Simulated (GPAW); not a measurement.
# Dielectric function and optical constants of SnS2 (Berndtite-2T), part 2 of 2

Aim: the dielectric function of SnS2 (Berndtite-2T), and the optical constants that follow from it. The cell comes from an older database entry, whose edges can differ from later determinations, mostly by under a per cent.

GPAW 26.7.0; DFT, LDA, plane-wave PAW (GPAW data sets), scalar-relativistic, RPA, optical limit.

So far. Step 2 (Ground state): There is a gap, 1.27 eV on this mesh (points off the mesh can give less), so no carriers' term is needed.

The database entry behind the starting cell differs from later determinations by our own check (c about 0.5 % short), so it need not match the best structure at ambient conditions.

## 4. Dielectric function, RPA (continued)

Table of Re ε by photon energy:

```csv
photon energy (eV),E ∥ x,E ∥ z
0,8.61,6.45
1,9.09,6.95
2,10.9,8.89
3,10.7,2.89
4,9.48,4.30
5,3.42,6.19
6,-1.21,3.61
7,-2.48,2.31
8,-1.86,1.75
9,-1.35,3.17
10,-1.43,0.00217
11,-1.21,-0.804
12,-1.03,-1.32
13,-0.647,-1.46
14,-0.424,-1.06
15,-0.370,-0.592
16,-0.230,-0.380
17,-0.0710,-0.191
18,0.0882,-0.127
19,0.207,0.0133
20,0.281,0.152
21,0.283,0.249
22,0.343,0.359
23,0.436,0.437
24,0.505,0.512
```

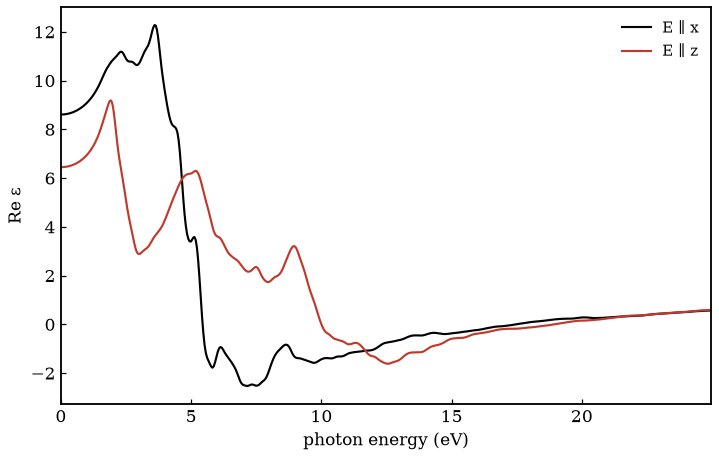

Re ε against photon energy.

The reflectivity at normal incidence has structure finer than the step of the table below, so its rows give means over 2 eV, whole bins alone (the curve runs from 0 to 25.0 eV). Peaks (eV: height): E ∥ x 5.5: 46.6, 12.0: 40.5; E ∥ z 2.1: 27.9, 5.7: 25.2, 14.0: 43.1.

The reflectivity at normal incidence by photon energy; means over each step:

```csv
photon energy (eV),E ∥ x (%),E ∥ z (%)
2,28.5,24.0
4,37.0,15.6
6,43.4,23.8
8,40.0,20.1
10,38.9,30.3
12,37.9,37.1
14,30.2,40.8
16,28.1,32.4
18,17.9,26.2
20,10.0,15.8
22,6.76,6.80
```

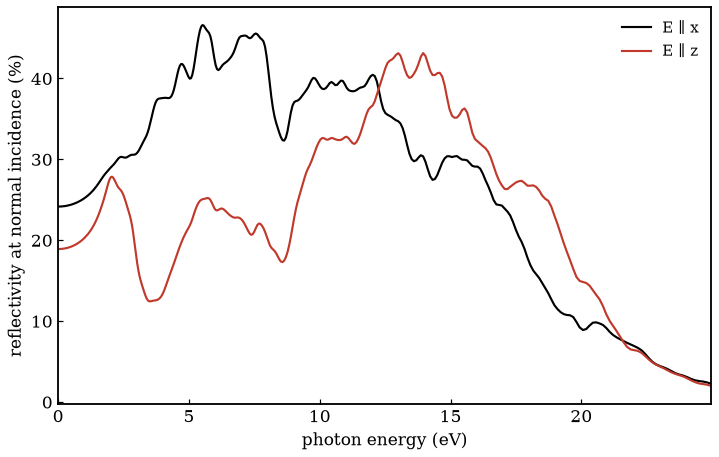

Reflectivity at normal incidence, plotted against photon energy.

The loss function −Im 1/ε at q → 0 has structure finer than the step of the table below, so its rows give means over 2.5 eV, whole bins alone (the curve runs from 0 to 25.0 eV). Peaks (eV: height): E ∥ x 17.83: 2.52; E ∥ z 19.21: 3.00.

Values under the direct gap are tails of Lorentzian lines. The loss function −Im 1/ε at q → 0 by energy loss; means over each step:

```csv
energy loss (eV),E ∥ x,E ∥ z
2.5,0.0233,0.0885
5.0,0.0784,0.0811
7.5,0.188,0.185
10.0,0.304,0.193
12.5,0.604,0.313
15.0,1.12,0.763
17.5,2.22,1.74
20.0,1.88,2.60
22.5,1.12,1.05
```

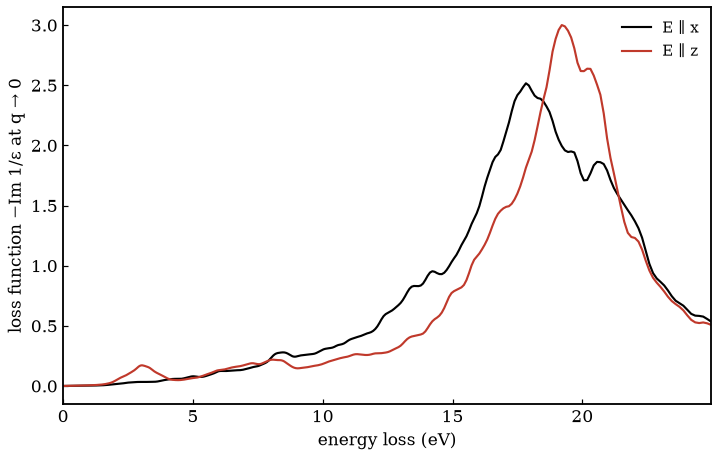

Loss function −Im 1/ε at q → 0 against energy loss.

Values under the direct gap are tails of Lorentzian lines. The Im ε, E ∥ x by photon energy; read off at these points:

```csv
photon energy (eV),without local fields,with local fields
0.0,0,0
1.0,0.253,0.224
2.0,1.93,1.80
3.0,5.27,4.50
4.0,12.8,10.5
4.6,15.1,13.0
4.7,14.9,13.1
5.0,13.2,11.5
5.3,15.3,13.0
6.0,9.56,7.97
7.0,6.03,6.21
8.0,3.68,3.27
8.8,4.92,3.72
9.0,4.36,3.55
10.0,2.76,2.49
11.0,1.92,1.83
12.0,1.29,1.33
13.0,1.09,1.05
14.0,0.831,0.915
15.0,0.568,0.785
16.0,0.427,0.588
17.0,0.349,0.474
18.0,0.279,0.384
19.0,0.218,0.357
20.0,0.184,0.350
21.0,0.131,0.294
22.0,0.100,0.245
23.0,0.104,0.199
24.0,0.0792,0.186
```

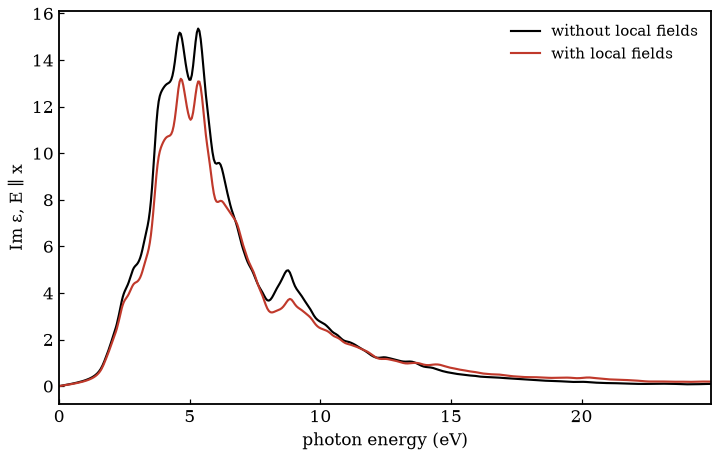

Im ε, E ∥ x, plotted against photon energy.

From ε follow the optical constants at some laser and lamp lines:

```csv
wavelength (nm),n x,k x,R (%) x,1/α x,n z,k z,R (%) z,1/α z
1064,3.05,0.048,25.6,1.8 µm,2.68,0.065,20.9,1.3 µm
800,3.17,0.097,27.1,654 nm,2.85,0.156,23.2,407 nm
633,3.30,0.254,28.8,199 nm,3.07,0.596,27.5,84 nm
532,3.37,0.451,30.2,94 nm,2.69,1.003,26.4,42 nm
450,3.34,0.627,30.5,57 nm,2.19,1.084,22.8,33 nm
405,3.36,0.682,31.0,47 nm,1.90,0.825,16.4,39 nm
308,3.42,1.545,37.6,16 nm,2.11,0.305,13.6,80 nm
```

Below the direct gap, k and the depth come from the tails of the Lorentzian lines, not from transitions.

Rows near the edge hang on the gap, which this functional as a rule makes too small, and phonon-assisted absorption is left out.

## 5. Results

```yaml
electronic_dielectric_constant_eps_infinity_mean_over_x_y_and_z_by_symmetry_where_fewer_were_run_rpa: 7.89
main_peak_of_im_epsilon_first_axis: 4.66 eV
centre_of_weight_of_the_strongest_loss_peak_in_the_window_first_axis: 18.6 eV
```

At this level (LDA, RPA) SnS2 has a mean ε∞ = 7.89 and n = 2.98 at 1550 nm (E ∥ x), and Im ε peaks at 4.7 eV (E ∥ x). On the mesh the gap is 1.24 eV and the least direct gap 1.73 eV, so on this mesh the band edges lie at different points. Local fields change the static value along x from 9.66 to 8.61 (-11 %). Distinct maxima of Im ε, read by a parabola through the highest points, lie at 4.66 eV (13), 5.34 eV (13) and 8.84 eV (3.7) for E ∥ x. The static values by axis are 8.61 (x), 6.45 (z). Excitons and phonon-assisted transitions are missing; LDA gaps are as a rule too small, which pulls the onset down and ε∞ up. Spin-orbit coupling is left out although heavy atoms are present. The sum runs over mesh points, so small or evenly spaced maxima can still be ripples of the mesh.

What the underlying runs cost (GPAW, LDA, SnS2, 3 atoms, cutoff 450 eV), all on 1 thread of Arm Neoverse V1, shared host:

| run | k-mesh | local-field cutoff | wall time |
| --- | --- | --- | --- |
| SCF | 9×9×4 | – | 20 s |
| states at fixed density | 12×12×12 | – | 5.7 min |
| dielectric function | 12×12×12 | 50 eV | 47 s |

Each time is that of one step. Some steps read the files of earlier runs, which need not all be listed here.

[Machine, clock and banner lines and Python warnings are left out of the logs.]

[Logs are printed without paths, hosts, clocks, repeated set-up lines and the standing remarks that a program may print on its own settings, such as how far it seeks lower states.]

[Hosts, paths, dates, database ids (printed as entryN), source tags and the programs' standing remarks are cut or masked in the printed files.]
